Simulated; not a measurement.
# GdSi2Ag2: parallel and opposed starts, part 2 of 2

A self-consistent run ends on one state, which hangs on the start. Several orders of GdSi2Ag2 are therefore started and their energies compared.

Plane-wave spin-polarised DFT; first run at PBEsol with U = 6 eV on Gd f; each input names its own settings.

So far, largest site moment (μB): step 2 (run 1 (ferro +)) 7.11; step 3 (order 2, typed as antiferro q=(0,0,1/2) +−) 7.11.

The database entry behind the starting cell has ideal inner coordinates that were not refined, so it need not match the best structure at ambient conditions.

## (4) Start 3: antiferro q=(1/2,1/2,1/2) +−

Level of this step: PBEsol with U = 6 eV on Gd f; plane-wave spin-polarised DFT, collinear, default PAW files, self-consistent single point.

The density is converged from the given moments; the state reached depends on that start.

This order needs a doubled cell of 10 atoms.

This run holds the same structure in another cell (a 6.106 → 12.212 Å, b 6.106 → 10.709 Å, c 12.212 → 4.151 Å, α 140.3 → 90.0°, β 140.3 → 70.1°, γ 57.5 → 28.7°).

input.yaml reads:

```yaml
crystal:
  lattice:
    - [-4.151, 4.151, 10.709]
    - [0.0, 0.0, 10.709]
    - [0.0, 4.151, 0.0]
  atoms:
    - { symbol: Gd, position: [0.0, 0.0, 0.0], spin: 7.0 }
    - { symbol: Gd, position: [0.5, 0.0, 0.0], spin: -7.0 }
    - { symbol: Si, position: [0.0, 0.375, 0.0] }
    - { symbol: Si, position: [0.5, 0.375, 0.0] }
    - { symbol: Si, position: [0.0, 0.625, 0.0] }
    - { symbol: Si, position: [0.5, 0.625, 0.0] }
    - { symbol: Ag, position: [0.0, 0.25, 0.5] }
    - { symbol: Ag, position: [0.5, 0.25, 0.5] }
    - { symbol: Ag, position: [0.5, 0.75, 0.5] }
    - { symbol: Ag, position: [0.0, 0.75, 0.5] }
magnetization:
  spin_polarized: true
kpoints:
  mp_grid: { grid: [7, 14, 14] }
hamiltonian:
  xc: pbesol
  hubbard:
    sites: [{ species: Gd, l: f, u_eff: 6.0 }]
    projectors: ortho-atomic
scf:
  occupations: { method: fermi_dirac, width: 0.1 }
  lower_state_search: "off"
checkpoint:
  write: ground.run
  compress: false
  write_wavefunctions: false
  write_every: 100000
```

Command:

```sh
$ dft run input.yaml --threads 4 --pin off --max-ram 8192MiB --backend cpu --events-out ev --progress --plain --runs-dir out
```

Numbers of over 12 decimals in the logs are rounded to 6 here.

The log of the run:

```text
[...]
Crystal: 10 atoms, lattice volume = 184.525 Å³
Basis set: ecut = 420 eV, 3579 PW (Γ), FFT grids on a1−a2−a3, a2, a3
Bands: 86, of which v1, the nominal top of the filled ones, is band 64 counted from 1 (63 counted from 0)
Symmetry: 16 space group operations
[...]
k-points: 144 of 1372
[...]
Starting moments: Σ|m| = 14 μB on 2 of 10 sites
[...]
Free energy (F): -51034.366570 eV
[...]
Internal energy: -51034.287057 eV  (E = F + TS)
E sigma→0 (E₀):  -51034.326814 eV
Entropy (-TS):   -0.079513 eV (-7.951 meV/atom)
Fermi energy:    14.436908 eV
[...]
Occupation matrices written to <dir>
[key lines of the parts left out:]
SCF converged after 14 iterations
Magnetization: 0.0000 μB (64.0000 up, 64.0000 down)
```

The job ended after 70 s (4 threads of Arm Neoverse V1, shared host; peak memory 3.2 GiB; 4.6 min of CPU time).

Site moment by atom:

```tsv
atom	site moment (μB)
Gd1	7.11
Gd2	-7.11
Si3	0.02
Si4	-0.02
Si5	0.02
Si6	-0.02
Ag7	0.00
Ag8	0.00
Ag9	0.00
Ag10	0.00
```

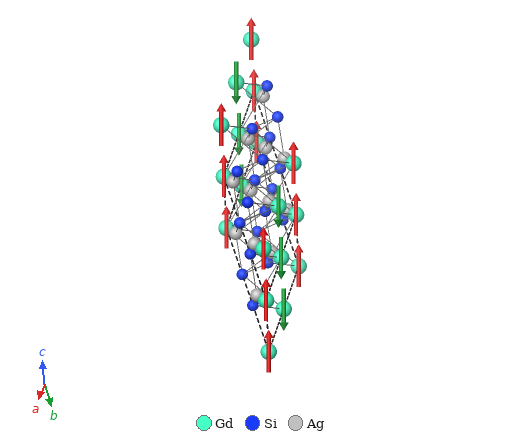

Site moment as arrows, the longest 7.11 μB. Up and down stand for the sign. Arrows give size and sign along the axis of quantisation, drawn up and down the page. The two directions have two colours. Bonds to atoms that aren't drawn are left out. 1×1×2 cells are drawn. Some periodic images of atoms are drawn too.

The run ends antiferromagnetic, with moments up to 7.11 μB, 0.124 meV an atom below the first run in free energy.

## (5) Order 4, typed as antiferro q=(0,1/2,0) +−

A self-consistent run from these starting moments shows which magnetic state they lead to.

The cell is doubled to 10 atoms to hold this order.

This run holds the same structure in another cell (a 12.212 → 6.106 Å, b 10.709 → 12.212 Å, c 4.151 → 6.106 Å, α 90.0 → 140.3°, β 70.1 → 140.3°, γ 28.7 → 57.5°).

input.yaml, the sections that differ from step 4:

```yaml
crystal:
  lattice:
    - [-2.0755, 2.0755, 5.3545]
    - [4.151, -4.151, 10.709]
    - [2.0755, 2.0755, -5.3545]
  atoms:
    - { symbol: Gd, position: [0.0, 0.0, 0.0], spin: 7.0 }
    - { symbol: Gd, position: [0.0, 0.5, 0.0], spin: -7.0 }
    - { symbol: Si, position: [0.375, 0.1875, 0.0] }
    - { symbol: Si, position: [0.375, 0.6875, 0.0] }
    - { symbol: Si, position: [0.625, 0.3125, 0.0] }
    - { symbol: Si, position: [0.625, 0.8125, 0.0] }
    - { symbol: Ag, position: [0.75, 0.125, 0.5] }
    - { symbol: Ag, position: [0.75, 0.625, 0.5] }
    - { symbol: Ag, position: [0.25, 0.375, 0.5] }
    - { symbol: Ag, position: [0.25, 0.875, 0.5] }
kpoints:
  mp_grid: { grid: [14, 7, 14] }
# magnetization, hamiltonian, scf, checkpoint: as in step 4
```

The log of the run:

```text
[...]
Crystal: 10 atoms, lattice volume = 184.525 Å³
Basis set: ecut = 420 eV, 3577 PW (Γ), FFT grids on a1+a3, a2+2a3, a3
Bands: 86, of which v1, the nominal top of the filled ones, is band 64 counted from 1 (63 counted from 0)
Symmetry: 4 space group operations
[...]
k-points: 372 of 1372
[...]
Starting moments: Σ|m| = 14 μB on 2 of 10 sites
[...]
Free energy (F): -51034.371540 eV
[...]
Internal energy: -51034.293031 eV  (E = F + TS)
E sigma→0 (E₀):  -51034.332285 eV
Entropy (-TS):   -0.078510 eV (-7.851 meV/atom)
Fermi energy:    14.431676 eV
[...]
Occupation matrices written to <dir>
[key lines of the parts left out:]
SCF converged after 17 iterations
Magnetization: 0.0000 μB (64.0000 up, 64.0000 down)
```

It took 3.1 min on 4 threads; peak memory 6.6 GiB; 12 min of CPU time.

The run ends antiferromagnetic, with moments up to 7.12 μB, 0.621 meV an atom below the first run in free energy.

## (6) Ranking

Lowest of the starts tried; no proof of the ground state. Ranking, by row:

```tsv
typed order	final state	order kept	energy over the lowest (meV an atom)	energy (meV a magnetic atom)	largest moment (μB)	net moment (μB a cell)	atoms
antiferro q=(0,1/2,0) +-	antiferromagnetic	yes	0	0	7.122	0	10
antiferro q=(1/2,1/2,1/2) +-	antiferromagnetic	yes	0.497	2.485	7.114	0	10
antiferro q=(0,0,1/2) +-	antiferromagnetic	yes	0.507	2.534	7.114	0	10
ferro +	ferromagnetic	yes	0.621	3.103	7.11	7.117	5
```

## (7) What came out

| Item | Value |
| --- | --- |
| lowest state found | antiferromagnetic (typed antiferro q=(0,1/2,0) +−) |
| largest site moment in that state | 7.12 μB |
| net moment a cell in that state | 0 μB |
| next state | antiferromagnetic, 2.49 meV a magnetic atom higher |

In words: Of the runs that finished, the antiferromagnetic state from the start «antiferro q=(0,1/2,0) +−» lies lowest, with moments up to 7.12 μB, 2.5 meV a magnetic atom below the next, another antiferromagnetic state. The moments on Gd change by no more than 1 % between the orders, so they keep their size.

Caveats: Only free energies at a smearing of 0.1 eV are compared; with states at the Fermi level the differences shift at zero width. Only 4 distinct collinear end states were compared; further patterns, canted and longer-period orders are not in the ranking. The cell is a database entry; whether it is the phase that this substance takes at low temperature was not checked, so the results belong to this structure alone. The program's own search for lower states was off in the run that this rests on. The 4f shell is half filled, so it carries no orbital moment to first order.

[Logs and program files are shortened in this print: banners, set-up blocks, solver, clock and traceback lines can be left out without a mark of their own.]

[Logs are printed without paths, hosts, clocks, repeated set-up lines and the standing remarks that a program may print on its own settings, such as how far it seeks lower states.]

[Hosts, paths, dates, database ids (printed as entryN), source tags and the programs' standing remarks are cut or masked in the printed files.]

[Where a cell is said to come from a database of computed structures, the database is the Materials Project.]
